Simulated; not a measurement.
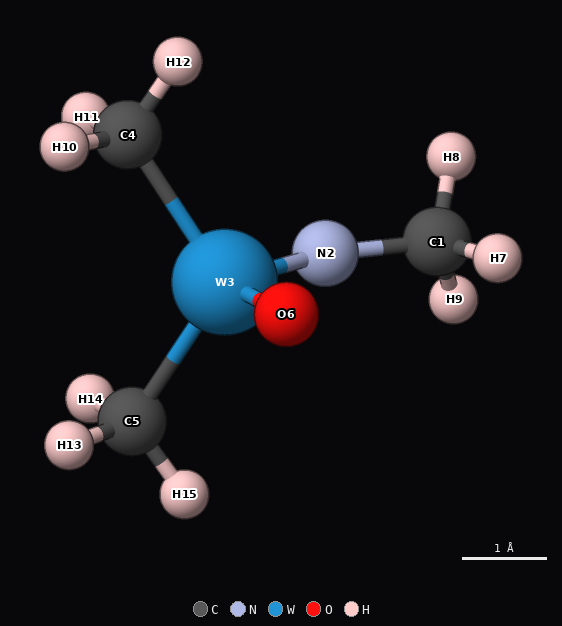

Figure 1. The starting structure (ball-and-stick view, seen at a tilt; atoms are numbered from 1 in the order of the input). Sticks mark near contacts.

## Molecular dynamics, with input and output: C$_{3}$H$_{9}$NOW (part 1 of 2)

The run: molecular dynamics of C$_{3}$H$_{9}$NOW, SMILES C[N]=[W]([CH3])([CH3])=[O]. Method and program: RKS PBE/def2-SVP.

The geometry comes from this level: PBE0-D4/def2-TZVP. Figures and captions count atoms from 1; the log counts them from 0 in places.

## Input file
```yaml
crystal:
  periodic: [false, false, false]
  atoms:
    - {symbol: C, position_ang: [-0.935421, -1.818300, 1.614748]}
    - {symbol: N, position_ang: [-0.504443, -0.888109, 0.633235]}
    - {symbol: W, position_ang: [0.418915, 0.493680, 0.094088]}
    - {symbol: C, position_ang: [1.719530, -0.212850, -1.425202]}
    - {symbol: C, position_ang: [-0.990401, 1.923766, -0.589800]}
    - {symbol: O, position_ang: [1.331730, 1.149130, 1.378466]}
    - {symbol: H, position_ang: [-0.476003, -1.621100, 2.590010]}
    - {symbol: H, position_ang: [-0.676802, -2.838171, 1.311522]}
    - {symbol: H, position_ang: [-2.023305, -1.772344, 1.730345]}
    - {symbol: H, position_ang: [2.351749, 0.607737, -1.782737]}
    - {symbol: H, position_ang: [1.121559, -0.594660, -2.260448]}
    - {symbol: H, position_ang: [2.371782, -1.021292, -1.086879]}
    - {symbol: H, position_ang: [-0.469444, 2.832090, -0.912971]}
    - {symbol: H, position_ang: [-1.542294, 1.505679, -1.439273]}
    - {symbol: H, position_ang: [-1.719254, 2.204046, 0.174195]}
basis:
  gaussian: {orbitals: def2-SVP}
hamiltonian: {xc: {name: PBE}}
md: {timestep: 0.5 fs, n_steps: 20, ensemble: nve, temperature: 1000, initial_velocities: maxwell_boltzmann, seed: 120}
```

Machine: 4 threads of Arm Neoverse V1, 23 GiB of memory available, shared host.

Command:
```bash
dft run in.yaml --threads 4 --pin off --events-out ev --progress --plain --max-ram 11315MiB
```

## What the program printed
```
Functional definition: PBE
  name "PBE"
  cite "Perdew, Burke & Ernzerhof, Phys. Rev. Lett. 77, 3865 (1996) doi:10.1103/PhysRevLett.77.3865"
  parent pbe
  parameter kappa = 0.804
  parameter beta = 0.06672455060314922
  exchange = pbe_x(kappa = kappa, mu = beta*pi^2/3)
  correlation = pbe_c(beta = beta)
1618 factors; their error is unknown
mean field evaluation 1: about -8581.1921 eV, gradient 1.2e2 eV
mean field evaluation 2: about -8376.5110 eV, gradient 3.0e2 eV
mean field evaluation 4: about -8609.5961 eV, gradient 2.3e1 eV
mean field evaluation 8: about -8610.6764 eV, gradient 1.6e0 eV
mean field evaluation 16: about -8610.6064 eV, gradient 3.1e-3 eV
mean field -8610.60642966 eV, -316.4339498114 hartree, gradient 5.1e-5 eV, S^2 0.000000; 0 other end points of the search recorded, 0 dependent functions left out
the calculation of the forces begins
reference -8610.60649728 eV, -316.4339522962 hartree; 28, 28 occupied and 119, 119 virtual orbitals, 1618 factors
md step     0: t =     0.00 fs  T =  1000.0 K  F+E_penalty+E_count = -8610.60642966 eV  E_kin = 1.680380 eV  conserved = -8608.92604968 eV  (34 SCF iters)
these checks for a lower state are left out or cut short: starts, cluster_reference, orbital_swaps, neighbouring_geometries, increment
1618 factors; their error is unknown
mean field -8610.59472009 eV, -316.4335194925 hartree, gradient 8.0e-6 eV, S^2 0.000000; 0 other end points of the search recorded, 0 dependent functions left out
[... from here on the field's lines of each further geometry are left out, up to the last ...]
md step     1: t =     0.50 fs  T =   993.4 K  F+E_penalty+E_count = -8610.59472009 eV  E_kin = 1.669267 eV  conserved = -8608.92545352 eV  (35 SCF iters)
md step     2: t =     1.00 fs  T =   965.0 K  F+E_penalty+E_count = -8610.54590799 eV  E_kin = 1.621555 eV  conserved = -8608.92435285 eV  (35 SCF iters)
md step     3: t =     1.50 fs  T =   924.4 K  F+E_penalty+E_count = -8610.47654247 eV  E_kin = 1.553285 eV  conserved = -8608.92325741 eV  (35 SCF iters)
md step     4: t =     2.00 fs  T =   881.2 K  F+E_penalty+E_count = -8610.40337712 eV  E_kin = 1.480779 eV  conserved = -8608.92259796 eV  (35 SCF iters)
md step     5: t =     2.50 fs  T =   841.7 K  F+E_penalty+E_count = -8610.33683486 eV  E_kin = 1.414328 eV  conserved = -8608.92250680 eV  (35 SCF iters)
md step     6: t =     3.00 fs  T =   807.0 K  F+E_penalty+E_count = -8610.27883892 eV  E_kin = 1.356044 eV  conserved = -8608.92279524 eV  (35 SCF iters)
md step     7: t =     3.50 fs  T =   775.0 K  F+E_penalty+E_count = -8610.22540751 eV  E_kin = 1.302273 eV  conserved = -8608.92313430 eV  (36 SCF iters)
md step     8: t =     4.00 fs  T =   742.8 K  F+E_penalty+E_count = -8610.17144422 eV  E_kin = 1.248160 eV  conserved = -8608.92328388 eV  (37 SCF iters)
md step     9: t =     4.50 fs  T =   708.9 K  F+E_penalty+E_count = -8610.11440492 eV  E_kin = 1.191208 eV  conserved = -8608.92319736 eV  (36 SCF iters)
md step    10: t =     5.00 fs  T =   673.8 K  F+E_penalty+E_count = -8610.05519370 eV  E_kin = 1.132215 eV  conserved = -8608.92297852 eV  (36 SCF iters)
md step    11: t =     5.50 fs  T =   639.2 K  F+E_penalty+E_count = -8609.99680350 eV  E_kin = 1.074035 eV  conserved = -8608.92276840 eV  (36 SCF iters)
md step    12: t =     6.00 fs  T =   606.8 K  F+E_penalty+E_count = -8609.94231596 eV  E_kin = 1.019670 eV  conserved = -8608.92264622 eV  (37 SCF iters)
md step    13: t =     6.50 fs  T =   577.9 K  F+E_penalty+E_count = -8609.89374168 eV  E_kin = 0.971155 eV  conserved = -8608.92258672 eV  (35 SCF iters)
md step    14: t =     7.00 fs  T =   553.4 K  F+E_penalty+E_count = -8609.85237173 eV  E_kin = 0.929892 eV  conserved = -8608.92248013 eV  (35 SCF iters)
md step    15: t =     7.50 fs  T =   534.4 K  F+E_penalty+E_count = -8609.82028430 eV  E_kin = 0.898056 eV  conserved = -8608.92222837 eV  (36 SCF iters)
md step    16: t =     8.00 fs  T =   523.5 K  F+E_penalty+E_count = -8609.80159406 eV  E_kin = 0.879721 eV  conserved = -8608.92187316 eV  (36 SCF iters)
md step    17: t =     8.50 fs  T =   523.7 K  F+E_penalty+E_count = -8609.80162461 eV  E_kin = 0.879972 eV  conserved = -8608.92165295 eV  (36 SCF iters)
md step    18: t =     9.00 fs  T =   536.5 K  F+E_penalty+E_count = -8609.82332784 eV  E_kin = 0.901454 eV  conserved = -8608.92187335 eV  (36 SCF iters)
md step    19: t =     9.50 fs  T =   559.6 K  F+E_penalty+E_count = -8609.86292730 eV  E_kin = 0.940287 eV  conserved = -8608.92264043 eV  (36 SCF iters)
the calculation of the forces begins
reference -8609.90864377 eV, -316.4083066528 hartree; 28, 28 occupied and 119, 119 virtual orbitals, 1618 factors
1618 factors; their error is unknown
mean field evaluation 192: about -8304.7512 eV, gradient 3.2e2 eV
mean field -8609.90857532 eV, -316.4083041374 hartree, gradient 2.5e-5 eV, S^2 0.000000; 1 other end points of the search recorded, 0 dependent functions left out
the calculation of the forces begins
reference -8609.90864377 eV, -316.4083066528 hartree; 28, 28 occupied and 119, 119 virtual orbitals, 1618 factors
md step    20: t =    10.00 fs  T =   586.1 K  F+E_penalty+E_count = -8609.90857532 eV  E_kin = 0.984873 eV  conserved = -8608.92370209 eV  (35 SCF iters)
```

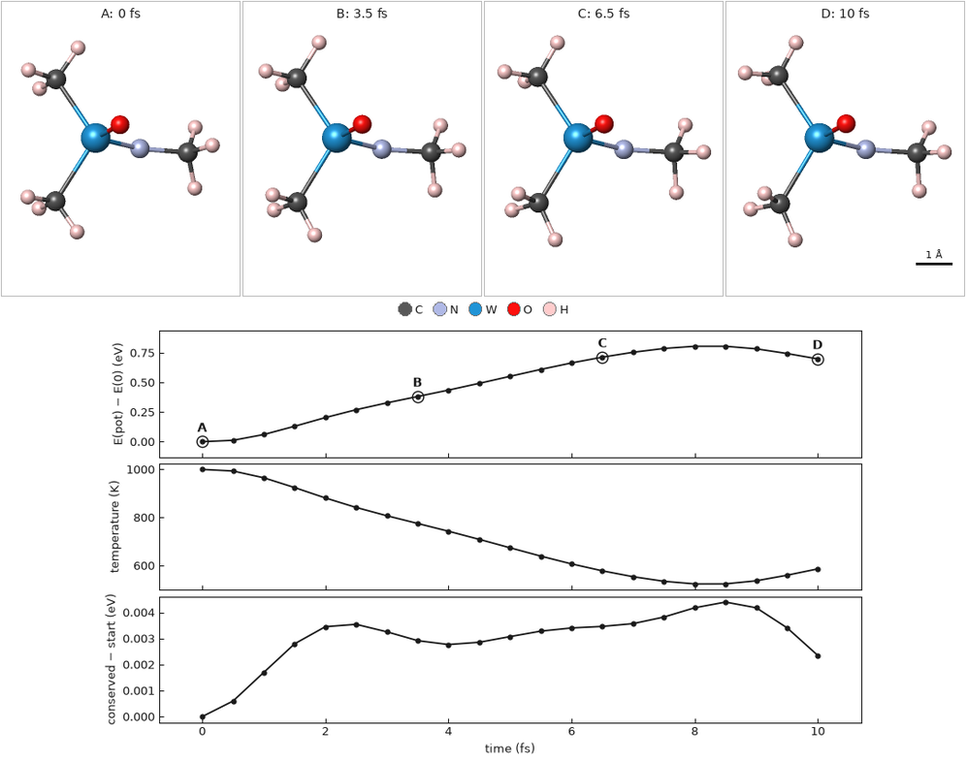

Figure 2. Frames of the molecular dynamics (ball-and-stick, seen at a tilt) above the curves, on which the letters mark them. The trajectory kept here has 21 frames over 10 fs. The temperature starts at 1000 K, ranges from 524 to 1000 K and averages 574 K over the second half. The potential energy ends 0.698 eV above its first value. The conserved quantity stays within 0.0044 eV. After an unweighted best fit of the last frame on the first, the root-mean-square displacement is 0.25 Å, and H14 has moved furthest (0.43 Å).

```
Total energy: -8609.90864377 eV, -316.4083066528 hartree
Atom 0 at    -0.962446    -1.887065     1.738532 Å, force    -0.728099     1.694853    -0.496416 eV/Å
Atom 1 at    -0.561628    -0.956514     0.649299 Å, force     2.013630     0.929450     0.383306 eV/Å
Atom 2 at     0.416819     0.496132     0.078033 Å, force    -0.429840    -1.541761     2.404817 eV/Å
Atom 3 at     1.830845    -0.197690    -1.468429 Å, force    -2.070423     0.805383    -0.215719 eV/Å
Atom 4 at    -1.044060     1.979637    -0.556573 Å, force     0.178490    -0.232230     1.072599 eV/Å
Atom 5 at     1.368860     1.146090     1.437384 Å, force    -1.506848    -0.846080    -2.113670 eV/Å
Atom 6 at    -0.674152    -1.649979     2.800252 Å, force     0.634290     0.329548    -0.550953 eV/Å
Atom 7 at    -0.702932    -2.949376     1.560129 Å, force    -0.130680     0.053850    -0.360643 eV/Å
Atom 8 at    -2.062001    -1.690477     1.784558 Å, force    -0.047384    -0.824260    -0.046864 eV/Å
Atom 9 at     2.255620     0.662734    -2.011974 Å, force     0.082906     0.396691    -0.056869 eV/Å
Atom 10 at     1.325937    -0.840342    -2.221502 Å, force    -0.197281     0.055023     0.009883 eV/Å
Atom 11 at     2.645608    -0.775996    -1.115822 Å, force     1.376981    -0.929800     0.905563 eV/Å
Atom 12 at    -0.320805     2.789356    -0.506665 Å, force     0.517972     1.111763    -0.171334 eV/Å
Atom 13 at    -1.384507     1.924100    -1.588866 Å, force    -0.123083    -0.407903    -0.793684 eV/Å
Atom 14 at    -1.922116     2.356535     0.037634 Å, force     0.429370    -0.594528     0.029986 eV/Å
Dipole moment:    -0.268406    -0.166902    -0.295189 e Å
```

## Trajectory as extended XYZ (Å, eV, eV/Å), 14 of the 21 frames kept, from step=0 to step=20
```
15
Properties=species:S:1:pos:R:3:forces:R:3 step=0 time_fs=0.0 energy=-8610.60643 temperature=1000.0
C    -0.9354   -1.8183    1.6147    0.1184   0.2487  -0.2523
N    -0.5044   -0.8881    0.6332   -0.4980  -0.6951   0.1622
W     0.4189    0.4937    0.0941   -0.0264   0.4768  -1.3051
C     1.7195   -0.2129   -1.4252   -0.2371   0.1070   0.2917
C    -0.9904    1.9238   -0.5898    0.2424  -0.2708   0.1441
O     1.3317    1.1491    1.3785    0.6741   0.4469   1.0437
H    -0.4760   -1.6211    2.5900    0.2210   0.0633   0.5497
H    -0.6768   -2.8382    1.3115    0.1119  -0.5573  -0.1161
H    -2.0233   -1.7723    1.7303   -0.5719  -0.0162   0.0965
H     2.3517    0.6077   -1.7827    0.3188   0.4139  -0.1686
H     1.1216   -0.5947   -2.2604   -0.2958  -0.2007  -0.4181
H     2.3718   -1.0213   -1.0869    0.3554  -0.4268   0.1577
H    -0.4694    2.8321   -0.9130    0.2670   0.4548  -0.1526
H    -1.5423    1.5057   -1.4393   -0.2856  -0.2086  -0.4213
H    -1.7193    2.2040    0.1742   -0.3941   0.1641   0.3887
15
Properties=species:S:1:pos:R:3:forces:R:3 step=2 time_fs=1.0 energy=-8610.54591 temperature=965.0
C    -0.9370   -1.8289    1.6277    0.3131   0.5624  -0.6888
N    -0.5131   -0.8951    0.6337   -0.0044  -0.4418   0.2348
W     0.4187    0.4940    0.0924   -0.0876   0.1867  -0.7455
C     1.7287   -0.2085   -1.4303    0.6313  -0.7164   0.8863
C    -0.9984    1.9270   -0.5832    1.1149  -0.0945  -1.0581
O     1.3365    1.1494    1.3856    0.3539   0.2517   0.5914
H    -0.5294   -1.6396    2.6134    0.6449   0.2996   0.8606
H    -0.6608   -2.8466    1.3457   -0.0471  -0.6388  -0.2054
H    -2.0050   -1.7243    1.7431   -1.1812  -0.2906   0.0336
H     2.3411    0.6170   -1.8133    0.3308   0.3865  -0.1204
H     1.1510   -0.6220   -2.2532   -0.5012  -0.3197  -0.6420
H     2.4257   -1.0358   -1.0828   -0.4339   0.6068  -0.1882
H    -0.4359    2.8499   -0.8684   -0.0552  -0.1071  -0.0512
H    -1.5429    1.5474   -1.4747    0.0251  -0.0519  -0.0349
H    -1.7249    2.2233    0.1370   -1.1034   0.3670   1.1278
15
Properties=species:S:1:pos:R:3:forces:R:3 step=3 time_fs=1.5 energy=-8610.47654 temperature=924.4
C    -0.9377   -1.8340    1.6339    0.3390   0.6664  -0.7853
N    -0.5175   -0.8987    0.6339    0.2353  -0.3217   0.2712
W     0.4187    0.4942    0.0915   -0.1130   0.0563  -0.4704
C     1.7334   -0.2065   -1.4326    0.9490  -0.9775   1.0115
C    -1.0021    1.9286   -0.5802    1.4278   0.0197  -1.5200
O     1.3390    1.1496    1.3894    0.1937   0.1529   0.3646
H    -0.5539   -1.6480    2.6281    0.7865   0.3827   0.8898
H    -0.6529   -2.8531    1.3621   -0.1420  -0.6001  -0.2272
H    -1.9998   -1.7012    1.7496   -1.3269  -0.4231  -0.0110
H     2.3370    0.6230   -1.8291    0.2915   0.3113  -0.0706
H     1.1641   -0.6367   -2.2518   -0.5318  -0.3332  -0.6567
H     2.4515   -1.0414   -1.0812   -0.7380   0.9870  -0.3105
H    -0.4191    2.8587   -0.8463   -0.2259  -0.3721  -0.0179
H    -1.5433    1.5680   -1.4927    0.1855   0.0207   0.1860
H    -1.7313    2.2341    0.1221   -1.3305   0.4307   1.3465
```

The run behind this (15 atoms in its input) took 49 s (wall time) on 4 threads of Arm Neoverse V1. The machine was shared, and the program was a development build.
